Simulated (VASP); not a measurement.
# BAs (F-43m): a series in uniaxial stress along [001]

How do the elastic response and the band edges of BAs follow uniaxial stress along [001]?

Main program and level: VASP 6.6.1; LDA; plane waves and PAW (B, As), in the first sound run; inputs show where later runs differ.

### 1. The starting structure

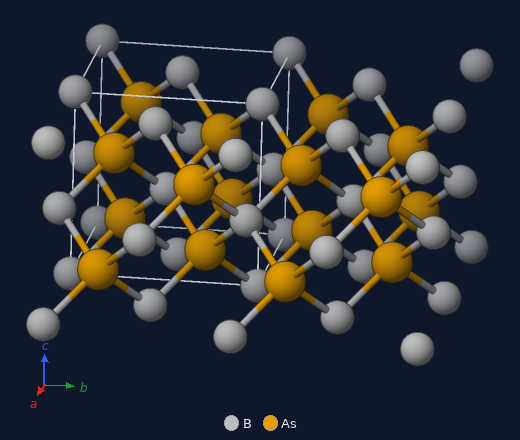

Start, viewed slightly off an axis; boron light grey, arsenic orange. 2×2×1 cells are drawn. This picture shows the conventional cell, with its axes. Bonds to atoms that aren't drawn are left out. Some periodic images of atoms are drawn too.

Coordinates:

```xyz
2
Lattice="0.0000 2.3885 2.3885 2.3885 0.0000 2.3885 2.3885 2.3885 0.0000" Properties=species:S:1:pos:R:3 pbc="T T T"
B     0.0000    0.0000    0.0000
As    1.1943    1.1943    1.1943
```

### 2. Relax the crystal, LDA

The series starts from the cell that this level prefers, so that zero strain is near zero stress.

This step took 2 runs in a row; the last is shown.

Level: LDA; plane waves and PAW (B, As).

INCAR reads:

```
SYSTEM = BAs
PREC = Accurate
ENCUT = 480
EDIFF = 1E-07
NELM = 120
ISMEAR = 0
SIGMA = 0.02
LREAL = .FALSE.
ALGO = Normal
GGA = CA
NBANDS = 10
LASPH = .TRUE.
LORBIT = 11
LWAVE = .FALSE.
LCHARG = .FALSE.
KPAR = 16
IBRION = 2
NSW = 40
ISIF = 3
EDIFFG = -0.005
POTIM = 0.4
```

POSCAR reads:

```
BAs
1.0
    0.0000000000      2.3711864423      2.3711864423
    2.3711864423      0.0000000000      2.3711864423
    2.3711864423      2.3711864423      0.0000000000
B As
1 1
Direct
    0.0000000000      0.0000000000      0.0000000000
    0.2500000000      0.2500000000      0.2500000000
```

KPOINTS reads:

```
Automatic mesh
0
Gamma
11 11 11
0 0 0
```

The projector-augmented-wave data sets are B and As (LDA family, release 64).

On the command line:

```console
mpirun -np 16 vasp_std
```

Log:

```text
[banner, memory and clock lines left out]
running   16 mpi-ranks, on    1 nodes
[...]
|                                                                             |
|           W    W    AA    RRRRR   N    N  II  N    N   GGGG   !!!           |
|           W    W   A  A   R    R  NN   N  II  NN   N  G    G  !!!           |
|           W    W  A    A  R    R  N N  N  II  N N  N  G       !!!           |
|           W WW W  AAAAAA  RRRRR   N  N N  II  N  N N  G  GGG   !            |
|           WW  WW  A    A  R   R   N   NN  II  N   NN  G    G                |
|           W    W  A    A  R    R  N    N  II  N    N   GGGG   !!!           |
|                                                                             |
|     For optimal performance we recommend to set                             |
|       NCORE = 2 up to number-of-cores-per-socket                            |
|     NCORE specifies how many cores store one orbital (NPAR=cpu/NCORE).      |
|     This setting can greatly improve the performance of VASP for DFT.       |
[...]
|     Unfortunately you need to use the default for GW and RPA                |
|     calculations (for HF NCORE is supported but not extensively tested      |
|     yet).                                                                   |
|                                                                             |

 LDA part: xc-table for (Slater(with rela. corr.)+CA(PZ))
 , standard interpolation
 POSCAR, INCAR and KPOINTS ok, starting setup
[...]
entering main loop
       N       E                     dE             d eps       ncg     rms          rms(c)
DAV:   1     0.116236973692E+02    0.11624E+02   -0.37856E+03  1120   0.671E+02
DAV:   2    -0.129845126785E+02   -0.24608E+02   -0.23448E+02  1546   0.106E+02
DAV:   3    -0.136938673852E+02   -0.70935E+00   -0.70778E+00  1340   0.180E+01
DAV:   4    -0.136959049849E+02   -0.20376E-02   -0.20375E-02  1350   0.105E+00
[...]
DAV:  11    -0.129262887899E+02   -0.13916E-05   -0.16086E-06  1362   0.929E-03    0.130E-02
DAV:  12    -0.129262886184E+02    0.17144E-06   -0.80753E-07  1244   0.399E-03    0.292E-03
DAV:  13    -0.129262886225E+02   -0.40383E-08   -0.29093E-08   710   0.126E-03
   1 F= -.12926289E+02 E0= -.12926289E+02  d E =-.129263E+02
[...]
reached required accuracy - stopping structural energy minimisation
```

Elapsed: 1.8 s, on 16 MPI ranks of Intel Xeon 6975P-C (Granite Rapids), shared host; peak memory 2.1 GiB; 17 s of CPU time.

Lines that name or quote the potential files are left out of all logs, and their timing lines are given in words.

From OUTCAR (step 2):

```text
  Total        0.0001635      0.0001635      0.0001635      0.0000000      0.0000000      0.0000000
  in kB        0.0098260      0.0098260      0.0098260      0.0000000      0.0000000      0.0000000
  external PRESSURE =       0.0098260 kB  Pullay stress =       0.0000000 kB

 POSITION                                       TOTAL-FORCE (eV/Angst)
 -----------------------------------------------------------------------------------
      0.00000      0.00000      0.00000        -0.000000     -0.000000     -0.000000
      1.18559      1.18559      1.18559         0.000000      0.000000      0.000000
 -----------------------------------------------------------------------------------
    total drift:                                0.000000      0.000000      0.000000

  FREE ENERGIE OF THE ION-ELECTRON SYSTEM (eV)
  ---------------------------------------------------
  free  energy   TOTEN  =       -12.9262886225 eV

  energy  without entropy=      -12.9262886225  energy(sigma->0) =      -12.92628862

 reached required accuracy - stopping structural energy minimisation

[... 3 further parts left out ...]
[key lines of the parts left out:]
E-fermi :   6.5873
```

Numbers from this step:

```
energy(sigma→0) of the program : -12.9263 eV
stress, compression positive   : xx, yy, zz 0.00, 0.00, 0.00 GPa
volume                         : 26.664 Å³
ionic steps                    : 1
```

### 3. Strain across the axis, LDA

One member in full: the axis is strained by -0.5 %, and the two directions across it are strained alike until their mean stress is under 0.012 GPa or five steps are spent.

This step took 3 runs, each at a new trial strain with the atoms of the one before; the last is shown.

Level: LDA; plane waves and PAW (B, As); cell typed or built by script.

Changes to INCAR since step 2:

```diff
@@ -15,7 +15,7 @@
 LCHARG = .FALSE.
-KPAR = 16
-IBRION = 2
-NSW = 40
-ISIF = 3
-EDIFFG = -0.005
-POTIM = 0.4
+KPAR = 4
+IBRION = 1
+NSW = 25
+ISIF = 2
+EDIFFG = -0.004
+POTIM = 0.3
```

POSCAR reads:

```
BAs
1.0
    0.0000000000      2.3737341800      2.3593305100
    2.3737341800      0.0000000000      2.3593305100
    2.3737341800      2.3737341800      0.0000000000
B As
1 1
Direct
    0.0000000000      0.0000000000      0.0000000000
    0.2500000000      0.2500000000      0.2500000000
```

KPOINTS is that of step 2.

On the command line:

```console
mpirun -np 4 vasp_std
```

Log:

```text
[banner, memory and clock lines left out]
running    4 mpi-ranks, on    1 nodes
[...]
LDA part: xc-table for (Slater(with rela. corr.)+CA(PZ))
 , standard interpolation
 POSCAR, INCAR and KPOINTS ok, starting setup
[...]
entering main loop
       N       E                     dE             d eps       ncg     rms          rms(c)
DAV:   1     0.104168784771E+02    0.10417E+02   -0.36297E+03  2520   0.660E+02
DAV:   2    -0.130625631812E+02   -0.23479E+02   -0.22376E+02  3546   0.105E+02
DAV:   3    -0.136998453668E+02   -0.63728E+00   -0.63606E+00  3014   0.172E+01
DAV:   4    -0.137016185971E+02   -0.17732E-02   -0.17731E-02  2988   0.998E-01
[...]
DAV:  11    -0.129257367535E+02   -0.14116E-05   -0.16470E-06  3056   0.937E-03    0.132E-02
DAV:  12    -0.129257365769E+02    0.17657E-06   -0.82694E-07  2794   0.402E-03    0.292E-03
DAV:  13    -0.129257365810E+02   -0.40355E-08   -0.29361E-08  1608   0.128E-03
   1 F= -.12925737E+02 E0= -.12925737E+02  d E =-.129257E+02
 BRION: g(F)=  0.262E-47 g(S)=  0.000E+00
 reached required accuracy - stopping structural energy minimisation
```

Wall time 3.6 s (4 MPI ranks); peak memory 0.55 GiB.

OUTCAR, selected parts (step 3):

```text
  Total       -0.0000181     -0.0000181      0.2121008      0.0000000      0.0000000      0.0000000
  in kB       -0.0010909     -0.0010909     12.7811494      0.0000000      0.0000000      0.0000000
  external PRESSURE =       4.2596559 kB  Pullay stress =       0.0000000 kB

 POSITION                                       TOTAL-FORCE (eV/Angst)
 -----------------------------------------------------------------------------------
      0.00000      0.00000      0.00000         0.000000      0.000000      0.000000
      1.18687      1.18687      1.17967        -0.000000     -0.000000      0.000000
 -----------------------------------------------------------------------------------
    total drift:                                0.000000      0.000000      0.000000

  FREE ENERGIE OF THE ION-ELECTRON SYSTEM (eV)
  ---------------------------------------------------
  free  energy   TOTEN  =       -12.9257365810 eV

  energy  without entropy=      -12.9257365810  energy(sigma->0) =      -12.92573658

[... 1 part as in an earlier step ...]

[... 3 further parts left out ...]
[key lines of the parts left out:]
E-fermi :   6.6327
```

This run gave:

| Item | Value |
| --- | --- |
| energy(sigma→0) of the program | -12.9257 eV |
| stress, compression positive | xx, yy, zz 0.00, 0.00, 1.28 GPa |
| ionic steps | 1 |

### 4. Band edges, HSE06

Short lines in KPOINTS_OPT sample the zone centre along and across the axis, for masses, and the other valleys.

Level: HSE06; plane waves and PAW (B, As); cell typed or built by script.

INCAR reads:

```
SYSTEM = BAs
PREC = Accurate
ENCUT = 480
EDIFF = 1E-06
NELM = 100
ISMEAR = 0
SIGMA = 0.02
LREAL = .FALSE.
ALGO = Normal
LHFCALC = .TRUE.
AEXX = 0.25
GGA = PE
HFSCREEN = 0.2
LASPH = .TRUE.
NBANDS = 9
PRECFOCK = Fast
LWAVE = .FALSE.
LCHARG = .FALSE.
KPAR = 4
```

POSCAR is that of step 3.

KPOINTS reads:

```
Automatic mesh
0
Gamma
6 6 6
0 0 0
```

KPOINTS_OPT reads:

```
Line mode
6
Line-mode
Reciprocal
  0.00000000   0.00000000   0.00000000
  0.01877496   0.01877496   0.00000000

  0.00000000   0.00000000   0.00000000
 -0.00000000  -0.01888958  -0.01888958

  0.31000000   0.31000000   0.00000000
  0.50000000   0.50000000   0.00000000

  0.00000000   0.31000000   0.31000000
  0.00000000   0.50000000   0.50000000

  0.45000000   0.45000000   0.45000000
  0.50000000   0.50000000   0.50000000

  0.45000000   0.00000000   0.00000000
  0.50000000   0.00000000   0.00000000

  0.42500000   0.42500000   0.00000000
  0.42500000   0.44388958   0.01888958

  0.50000000   0.50000000   0.50000000
  0.48664305   0.51335695   0.50000000
```

On the command line:

```console
mpirun -np 4 vasp_std
```

Log:

```text
[banner, memory and clock lines left out]
running    4 mpi-ranks, on    1 nodes
[...]
|                                                                             |
|               ----> ADVICE to this user running VASP <----                  |
|                                                                             |
|     You enforced a specific xc type in the INCAR file but a different       |
|     [... a line on the potential file left out ...]
|     I HOPE YOU KNOW WHAT YOU ARE DOING!                                     |
|                                                                             |

 LDA part: xc-table for (Slater+PW92), standard interpolation
 found WAVECAR, reading the header
 POSCAR, INCAR and KPOINTS ok, starting setup
[...]
reading WAVECAR
 the WAVECAR file was read successfully
 initial charge from wavefunction
 entering main loop
       N       E                     dE             d eps       ncg     rms          rms(c)
DAV:   1    -0.133563923555E+02   -0.13356E+02   -0.78124E-01   557   0.734E+00    0.289E+00
DAV:   2    -0.133595182359E+02   -0.31259E-02   -0.77950E-03   616   0.713E-01    0.187E+00
DAV:   3    -0.133581384599E+02    0.13798E-02   -0.11298E-03   667   0.193E-01    0.107E+00
DAV:   4    -0.133577266551E+02    0.41180E-03   -0.34351E-04   569   0.111E-01    0.591E-01
DAV:   5    -0.133575921972E+02    0.13446E-03   -0.59456E-05   586   0.596E-02    0.332E-01
DAV:   6    -0.133575473191E+02    0.44878E-04   -0.17557E-05   666   0.360E-02    0.187E-01
DAV:   7    -0.133575334409E+02    0.13878E-04   -0.61961E-06   653   0.216E-02    0.105E-01
DAV:   8    -0.133575296899E+02    0.37510E-05   -0.19781E-06   547   0.125E-02    0.592E-02
DAV:   9    -0.133575289210E+02    0.76890E-06   -0.64239E-07   275   0.701E-03
   1 F= -.13357529E+02 E0= -.13357529E+02  d E =-.544007E-26
 Start KPOINTS_OPT (optional k-point list driver)
k-point batch [1-30\48]
       N       E                     dE             ncg
DAV:   1     0.880711163917E+03   -0.42324E+04      540
DAV:   2     0.960614504933E+02   -0.78465E+03      844
DAV:   3     0.365864703067E+02   -0.59475E+02      629
DAV:   4     0.362034797931E+02   -0.38299E+00      632
DAV:   5     0.361979779111E+02   -0.55019E-02      628
DAV:   6     0.361979571115E+02   -0.20800E-04      635
DAV:   7     0.361979570155E+02   -0.96034E-07      577
k-point batch [31-48\48]
       N       E                     dE             ncg
DAV:   1     0.345971127027E+04   -0.46942E+04      324
DAV:   2     0.300573283417E+04   -0.45398E+03      441
DAV:   3     0.298029802221E+04   -0.25435E+02      378
DAV:   4     0.298014002808E+04   -0.15799E+00      385
DAV:   5     0.298013917209E+04   -0.85599E-03      393
DAV:   6     0.298013917014E+04   -0.19480E-05      380
DAV:   7     0.298013917014E+04   -0.63746E-08      388
```

Elapsed: 82 s, on 4 MPI ranks; peak memory 1 GiB.

Parts of OUTCAR (step 4):

```text
  LATTYP: Found a body centered tetragonal cell.
 ALAT       =     3.3569670708
 C/A-ratio  =     1.4056322032

 Subroutine GETGRP returns: Found  8 space group operations
 (whereof  8 operations were pure point group operations)

The static configuration has the point symmetry D_2d.

 Found     30 irreducible k-points:

   k-points           NKPTS =     30   k-points in BZ     NKDIM =    216   number of bands    NBANDS=      9

   dimension x,y,z NGX =    24 NGY =   24 NGZ =   24
   dimension x,y,z NGXF=    48 NGYF=   48 NGZF=   48

   ENCUT  =  480.0 eV  35.28 Ry    5.94 a.u.   5.98  5.98  6.00*2*pi/ulx,y,z

   NELECT =       8.0000    total number of electrons

  exchange ACFDT corr.  =         0.00000000  see jH, gK, PRB 81, 115126

 E-fermi :   6.4558

 k-point     1 :       0.0000    0.0000    0.0000
  band No.  band energies     occupation
      1     -10.9286      2.00000
      2       6.2507      2.00000
      3       6.2507      2.00000
      4       6.3135      2.00000
      5      10.4103      0.00000
      6      10.4505      0.00000
      7      10.4505      0.00000
      8      12.4783      0.00000
      9      17.0454      0.00000

 k-point     2 :       0.1667    0.0000    0.0000
  band No.  band energies     occupation
      1     -10.4181      2.00000
      2       3.0364      2.00000
      3       5.5039      2.00000
      4       5.5561      2.00000
      5      10.5930      0.00000
      6      11.4023      0.00000
      7      11.4134      0.00000
      8      14.3782      0.00000
      9      18.5774      0.00000

  FREE ENERGIE OF THE ION-ELECTRON SYSTEM (eV)
  ---------------------------------------------------
  free  energy   TOTEN  =       -13.3575289210 eV

  energy  without entropy=      -13.3575289210  energy(sigma->0) =      -13.35752892

[... 2 parts as in an earlier step ...]

[... 7 further parts left out ...]
```

Read from the output:

```
energy(sigma→0) of the program : -13.3575 eV
```

### 5. The table

Hybrid runs start from orbitals of a short LDA run, not shown.

Runs beyond LDA use the data sets made with LDA; this shifts their levels slightly, and their total energies have another zero.

The other members went through these steps as far as the tables show, with the same cutoff and, step by step, the same mesh; 42 runs are not shown. The session took 0.91 core hours (wall time by ranks) on a shared machine.

```
strain along the axis (%)  strain across the axis (%)  stress along the axis, tension positive (GPa)  energy above the unstrained row (meV/atom)  gap on the mesh, LDA (eV)
                   -2.000                       0.450                                         -5.067                                       4.291                      0.753
                   -1.500                       0.332                                         -3.812                                       2.422                      0.849
                   -1.000                       0.218                                         -2.549                                       1.084                      0.945
                   -0.500                       0.107                                         -1.278                                       0.276                      1.041
                        0                       0.000                                         -0.001                                       0.000                      1.136
                    0.500                      -0.103                                          1.282                                       0.260                      1.093
                    1.000                      -0.204                                          2.569                                       1.049                      1.050
                    1.500                      -0.300                                          3.859                                       2.371                      1.008
                    2.000                      -0.394                                          5.150                                       4.222                      0.966
```

Slopes at zero strain, from cubics through all rows: strain ratio -0.211, stress over strain 256 GPa.

Band edges at HSE06, counted from the valence-band top at Γ, with one row partly withheld:

```csv
strain along the axis (%),gap (eV),conduction band at Γ (eV),Δ or X valley along z (eV),Δ or X valley along x (eV),L valley along [111] (eV),L valley along [-111] (eV),second valence level below the top (eV),third valence level below the top (eV)
-2.000,1.436,3.904,1.430,1.775,3.569,3.569,0.250,0.250
-1.500,1.538,3.968,1.533,1.789,3.611,3.611,0.188,0.188
-1.000,1.640,4.032,1.634,1.804,3.648,3.648,0.125,0.125
-0.500,1.741,4.097,1.736,1.820,3.680,3.680,0.063,0.063
0,1.842,4.161,1.836,1.836,3.706,3.706,0.000,0.000
0.500,1.796,4.123,1.874,1.791,3.663,3.663,0.000,0.063
1.000,1.751,4.086,?,1.746,3.616,3.616,0.000,0.126
1.500,1.707,4.049,1.946,1.702,3.563,3.563,0.000,0.188
2.000,1.664,4.013,1.981,1.659,3.505,3.505,0.000,0.251
```

### 6. Fit and prediction

The quantity to fit is the splitting of the Δ or X valleys (z less x) at HSE06: -0.345, -0.256, -0.170, -0.084, 0.000, 0.083, 0.244, 0.322 eV in the rows shown.

A least-squares parabola through the 8 rows shown, with d the strain along the axis less the strain across it, in %: E = − 0.001251 d² + 0.1377 d − 2.35e-5 (eV), r.m.s. residual 2.7e-5 eV.

For the withheld row, d = 1.204, the fit gives 0.1638 eV.

### 7. Prediction against calculation

The calculation gives 0.1638 eV, so the prediction is right to the last digit shown.

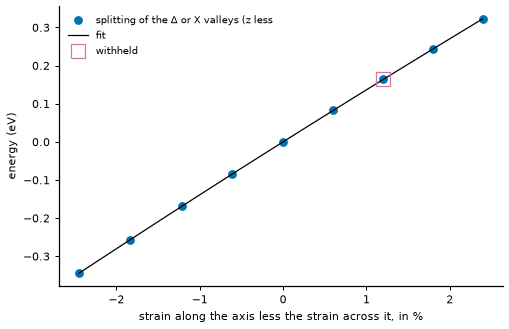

The rows, the fit and the withheld row.

The splitting is Ξu times d, with d as a fraction, so the linear term gives Ξu = 13.8 eV.

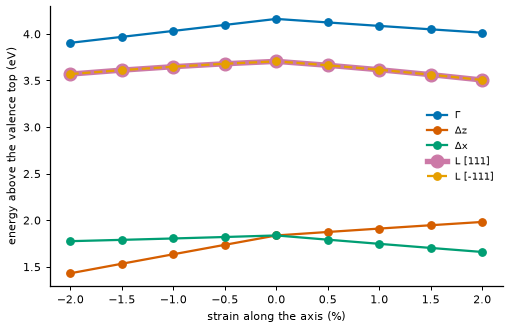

Conduction valleys at HSE06.

### 8. Outcome

- Poisson ratio: 0.211
- Young's modulus along the axis: 256 GPa
- gap of the unstrained cell, HSE06: 1.84 eV
- shear deformation potential Ξu of the Δ or X valleys: 13.8 eV
- error of the predicted row: 0.0 meV
- valence shear potential |b|, HSE06: 3.45 eV

What this shows: As a check, the curvature of the energy gives 256 GPa for the same modulus (energy per volume = E/2 × strain²), 0 % from the slope of the stress. At HSE06 the lowest conduction valley is Δ or X throughout, and the gap runs between 1.44 and 1.84 eV. Without spin-orbit coupling the three valence levels split by 3|b| times the difference of the strains; the rows within 1 % give |b| = 3.45 eV. Hole masses are left out throughout, since the top bands are degenerate or cross in many series; of conduction masses, those of the Γ, L and (for Si and Ge under (001) strain) Δ valleys are kept where they change by under an eighth between rows. A measured gap of unstrained BAs is 4.12 eV (arxiv:1911.04914, direct gap from square of absorption coefficient, average of two samples, 300 K); the static gaps here belong to the lattice relaxed at LDA. HSE06 ran on a coarser mesh than the semilocal levels. Spin-orbit coupling is left out at HSE06, so the valence splittings there lack it. Δ or X levels are the lowest on their line, refined by a parabola unless they lie at X; the gap is read from all points sampled and can differ from the lowest valley by some meV, or by tens of meV where strain moves the valence top off Γ. Temperature, zero-point motion and excitons are left out.

[Lines on the potential files, build, host, timing and source positions are cut from VASP's logs without a mark.]

[Logs are printed without paths, hosts, clocks, repeated set-up lines and the standing remarks that a program may print on its own settings, such as how far it seeks lower states.]

[Hosts, paths, dates, database ids (printed as entryN), source tags and the programs' standing remarks are cut or masked in the printed files.]

[In band tables of VASP the shares of atoms and orbitals are scaled to a sum of 1 inside the atoms' spheres.]
